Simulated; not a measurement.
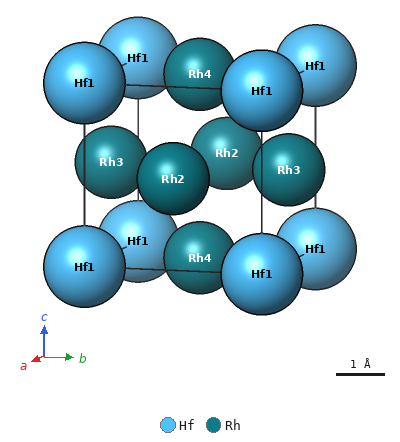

*The structure (spheres-only view of the cell of the calculation, seen slightly off an axis; atoms are numbered from 1 in the order of the input). An atom can appear more than once, as a periodic image.*

**Run report: HfRh3, single-point calculation**

- system: HfRh3 (Pm-3m, 4 atoms in the cell)
- method: DFT PBEsol, scalar-relativistic, plane waves, PAW, no spin polarisation

The structure derives from an entry of the Crystallography Open Database. Figures and captions count atoms from 1; the log counts them from 0 in places.

Input file
```yaml
crystal:
  lattice:
    - [3.911, 0.0, 0.0]
    - [0.0, 3.911, 0.0]
    - [0.0, 0.0, 3.911]
  atoms:
    - { symbol: Hf, position: [0.0, 0.0, 0.0] }
    - { symbol: Rh, position: [0.0, 0.5, 0.5] }
    - { symbol: Rh, position: [0.5, 0.0, 0.5] }
    - { symbol: Rh, position: [0.5, 0.5, 0.0] }
basis:
  ecutwfc: 420
kpoints:
  mp_grid: { grid: [6, 6, 6] }
hamiltonian:
  xc: pbesol
scf:
  occupations: { method: gaussian, width: 0.1 }
output:
  forces: true
  stress: true
  eigenvalues: true
```

Run on 1 thread of Arm Neoverse V1, 24 GiB of memory available, shared host.

Launch command:
```bash
dft run input.yaml --threads 1 --pin off --max-ram 3072MiB --backend cpu --events-out ev --progress --plain --runs-dir out
```

The program's output
```
Engine: dft, aarch64-unknown-linux-gnu
Pseudopotentials: kind: paw
Pseudopotential: Hf, paw, valence charge 26, recommended cutoff 420 eV (normal), Hf.paw
Pseudopotential: Rh, paw, valence charge 17, recommended cutoff 420 eV (normal), Rh.paw
Functional definition: PBEsol
  exchange = pbesol_x
  correlation = pbesol_c
Crystal: 4 atoms, lattice volume = 59.822 Å³
Basis set: ecut = 420 eV, 1189 PW (Γ), exchange–correlation on 54×54×54 points (8 copies of the dense FFT grid, shifted against one another)
Bands: 47, of which v1, the nominal top of the filled ones, is band 39 counted from 1 (38 counted from 0)
Symmetry: 48 space group operations
Space group: Pm-3m (ITA 221), of the structure as read, at distance tolerance 3.9e-5 Å
k-points: 20 of 216
Non-local potential: Hf, projectors of the file, l = 0: 3, l = 1: 2, l = 2: 2, l = 3: 3
Non-local potential: Rh, projectors of the file, l = 0: 3, l = 1: 2, l = 2: 2, l = 3: 1
PAW form: soft (Blöchl's): semilocal exchange-correlation on the pseudo side does not see the compensation charge
PAW frozen core: Hf, regenerated for the run's functional, and the local potential with it (the file was generated under x = pbe(κ = 0.804, μ = 0.2195149727645171), c = pbe(β = 0.06672455060314922))
PAW frozen core: Rh, regenerated for the run's functional, and the local potential with it (the file was generated under x = pbe(κ = 0.804, μ = 0.2195149727645171), c = pbe(β = 0.06672455060314922))
PAW one-centre angular grid: Hf, 590 points (default); XC on 64 Gauss nodes
PAW one-centre angular grid: Rh, 590 points (default); XC on 64 Gauss nodes
Initial density: superposition of atomic densities (neutral atoms: chi_scale 0, normalization atom), corrected by the library's trained network
Initial wavefunctions: pseudopotential atomic-orbital guess
Functional: x = pbesol(κ = 0.804, μ = 0.12345679012345678), c = pbesol(β = 0.046)
SCF iter   1: F=—  HF=-34617.204607 eV  |F-HF|=—  |Δ(HF+E_count)|=         —  Δρ=1.61e-2  dr2=2.04e-1  ethr=1.77e-3  ⟨swp⟩=5.5  Hψ=2899  notcnv=0  defer=1
preconditioner: auto → Kerker (q_TF=auto, 2.846 Å⁻¹)  [metal: Δε(μ)=0.041 eV  Ē_g=12.160 eV  σ=0.100 eV  W_gap=0.22  n_scr=26 (ndim 8)  ℏωp=34.3 eV  f_vac=0.000  D(μ)=3.82/eV (n_scr^D=32)]
SCF iter   2: F=—  HF=-34617.182842 eV  |F-HF|=—  |Δ(HF+E_count)|=   2.18e-2  Δρ=7.37e-3  dr2=4.71e-2  ethr=2.64e-4  ⟨swp⟩=1.1  Hψ=1105  notcnv=0  defer=5
SCF iter   3: F=—  HF=-34617.175648 eV  |F-HF|=—  |Δ(HF+E_count)|=   7.19e-3  Δρ=1.30e-3  dr2=1.42e-3  ethr=6.11e-5  ⟨swp⟩=2.0  Hψ=1051  notcnv=0  defer=5
SCF iter   4: F=—  HF=-34617.175447 eV  |F-HF|=—  |Δ(HF+E_count)|=   2.01e-4  Δρ=4.53e-4  dr2=8.43e-5  ethr=1.84e-6  ⟨swp⟩=2.0  Hψ=1571  notcnv=0  defer=5
SCF iter   5: F=—  HF=-34617.175344 eV  |F-HF|=—  |Δ(HF+E_count)|=   1.03e-4  Δρ=2.33e-4  dr2=4.84e-5  ethr=1.09e-7  ⟨swp⟩=3.0  Hψ=1559  notcnv=0  defer=5
SCF iter   6: F=—  HF=-34617.175351 eV  |F-HF|=—  |Δ(HF+E_count)|=   6.71e-6  Δρ=7.22e-5  dr2=3.47e-6  ethr=6.28e-8  ⟨swp⟩=2.0  Hψ=1479  notcnv=0  defer=5
SCF iter   7: F=-34617.175348 eV  HF=-34617.175348 eV  |F-HF|=4.68e-8  |Δ(HF+E_count)|=   2.06e-6  Δρ=1.19e-5  dr2=7.55e-8  ethr=1.30e-10  ⟨swp⟩=7.2  Hψ=4594  notcnv=0
SCF 1 converged in 7 iterations: F = -34617.175348 eV  dr2 = 7.55e-8
  greatest PAW one-centre occupation: 1.000 electrons in one spin orbital (limit 2), on the Rh atom at site 3 (counted from 0), in its partial waves of l = 0
```

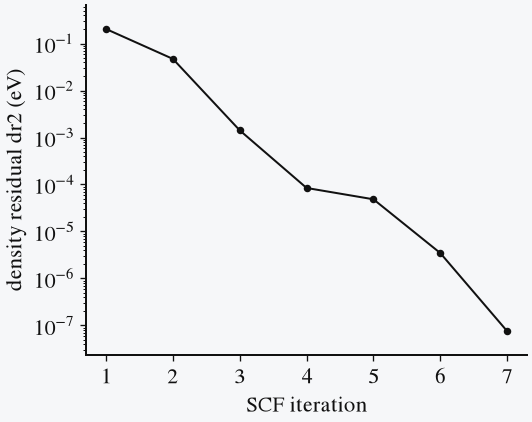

*Convergence of the self-consistent field: density residual dr2 against the SCF iteration.*

The residual falls at every step.

```
SCF converged after 7 iterations
Free energy (F): -34617.175348 eV
Harris-Foulkes:  -34617.175348 eV  (|F-HF|=4.68e-8)
Internal energy: -34617.155128 eV  (E = F + TS)
E sigma→0 (E₀):  -34617.165238 eV
Entropy (-TS):   -0.020220 eV (-5.055 meV/atom)
Fermi energy:    22.393809 eV
--- Per-component energies (eV) ---
  E_band       = -118.381642
  E_kinetic    = 2148.737163
  E_local      = -9392.352591  (includes V_loc(G=0)·N_el)
  E_nonlocal   = -167.878447
  E_hartree    = 3897.544836
  E_xc         = -962.008267
  E_vxc        = -1103.054307  (∫ρ·V_xc dr)
  E_paw        = -17380.412612  (= ΣΔE_a)
  E_vpaw       = 601.085080  (= ΣTr[D̂ρ^β])
  E_aug_tail   = 0.002677  (compensation charges beyond the density's cutoff)
  E_ewald      = -12762.867578
  E_core_change = 2.079691  (= ΣΔE_core)
  E_smearing   = -0.020220  (= −TS)
  E_closure    = -0.000000  (closes the sum)
  Σ components = -34617.175348   (vs F -34617.175348, Δ=0.00e0)
--- Forces (eV/Å), atoms counted from 1 ---
  atom   1  Hf     0.00000000     0.00000000     0.00000000
  atom   2  Rh     0.00000000    -0.00000000    -0.00000000
  atom   3  Rh    -0.00000000    -0.00000000    -0.00000000
  atom   4  Rh    -0.00000000    -0.00000000     0.00000000
  max |Σ_I F_I| component: 1.05e-28 eV/Å
--- Stress (GPa, compression-positive) ---
       -2.959260      -0.000000      -0.000000
       -0.000000      -2.959260       0.000000
        0.000000       0.000000      -2.959260
  P = ⅓ Tr σ = -2.9593 GPa (-29.593 kbar)
--- Band table (eV; the first three rows and the last of 20) ---
  k-point 0: bands = ["-55.7724", "-55.6925", "-55.6925", "-38.9575", "-23.8487", "-23.8487", "-23.8487", "-23.6309", "-23.6309", "-23.6309", "-23.4621", "-23.4621", "-23.4621", "-7.6554", "-7.6554", "-7.6554", "11.0967", "11.0967", "11.0967", "11.1011", "11.1011", "11.1011", "11.1067", "14.8083", "16.9070", "16.9070", "17.0539", "17.4500", "17.4500", "17.4500", "20.3263", "20.3263", "20.3263", "22.1609", "22.1609", "23.0518", "23.5290", "23.5290", "23.5290", "26.0786", "26.0786", "26.0786", "26.6361", "26.6361", "28.4655", "28.4655", "28.4655"]
  k-point 1: bands = ["-55.7677", "-55.6972", "-55.6924", "-38.9576", "-23.8340", "-23.8340", "-23.8244", "-23.6355", "-23.6355", "-23.6323", "-23.4877", "-23.4723", "-23.4723", "-7.6771", "-7.6595", "-7.6595", "11.0939", "11.0957", "11.0957", "11.0968", "11.1010", "11.1010", "11.1050", "15.1924", "17.1253", "17.1836", "17.2774", "17.5997", "17.6929", "17.6929", "20.1048", "20.4740", "20.4740", "21.9062", "22.1961", "22.6338", "22.6338", "22.7834", "23.5298", "24.4696", "25.8583", "25.8583", "26.3466", "26.8471", "28.3935", "29.1284", "29.1284"]
  k-point 2: bands = ["-55.7554", "-55.7093", "-55.6923", "-38.9578", "-23.7983", "-23.7983", "-23.7591", "-23.6506", "-23.6506", "-23.6353", "-23.5558", "-23.4930", "-23.4930", "-7.7202", "-7.6677", "-7.6677", "11.0885", "11.0887", "11.0937", "11.0937", "11.1009", "11.1009", "11.1017", "16.2178", "17.5272", "17.8561", "17.8826", "18.0110", "18.3956", "18.3956", "19.5530", "20.6410", "20.6410", "21.2944", "21.3313", "21.3313", "21.9377", "22.2891", "22.3858", "23.5315", "24.9200", "24.9200", "25.8054", "26.1855", "28.2685", "30.8999", "30.8999"]
  k-point 19: bands = ["-55.7187", "-55.7187", "-55.7187", "-38.9554", "-23.9384", "-23.8369", "-23.8369", "-23.8369", "-23.5003", "-23.5003", "-23.5003", "-23.4583", "-23.4583", "-7.6895", "-7.6895", "-7.6895", "11.0957", "11.0957", "11.0957", "11.1010", "11.1010", "11.1010", "11.1026", "17.0002", "17.1502", "17.1502", "17.1502", "19.6969", "19.6969", "19.6969", "20.3719", "20.3719", "20.3719", "20.7632", "20.7632", "23.1250", "23.1250", "23.1250", "23.2564", "23.8139", "23.8139", "23.8139", "25.9759", "25.9759", "25.9759", "27.6894", "27.6894"]
```

Results in brief

```tsv
quantity	value
outcome	converged
space group (tolerance 0.01 Å)	Pm-3m (221)
electrons treated	77
free energy	−34617.1753 eV
Fermi energy	22.394 eV
gap on the k-point mesh	none (metallic)
pressure	−2.96 GPa
largest force (length of the vector)	under 0.001 eV/Å
wall time	3.5 s
peak memory	0.35 GiB
```

Remarks

Spin–orbit coupling is left out, which matters for Hf.
